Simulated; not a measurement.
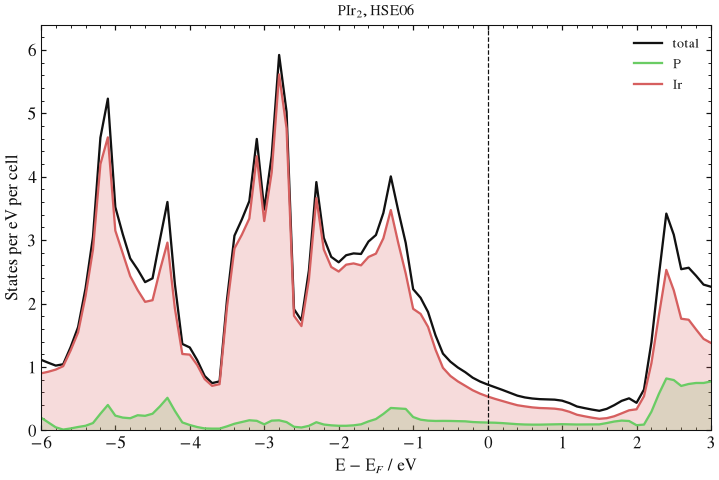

Describe the figure.

Density of states of PIr₂, space group Fm-3m (No. 225), 3 atoms in the cell. Computed with an electronic-structure code: DFT HSE06, scalar-relativistic, plane waves, PAW, no spin polarisation, 8×8×8 k mesh, 420 eV cutoff, Gaussian smearing of 0.1 eV. Energies are counted from the Fermi level. The partial curves are projected on Löwdin-orthogonalised atomic shells.

It is a metal. The density of states at the Fermi level is about 0.73 per eV and cell (mean within 0.25 eV), or 0.24 per atom. By projected weight, the states within 0.3 eV of the Fermi level are Ir (80 %) and P (20 %).

The cell is at −10 GPa in this functional. Spin-orbit coupling is left out, which matters for Ir.

Run time: the HSE06 single point behind this (3 atoms in its input) took 6.8 min of wall time on 2 threads of Arm Neoverse V2, with a peak memory of 2.9 GiB. The host was shared with other jobs. The program was a development build.
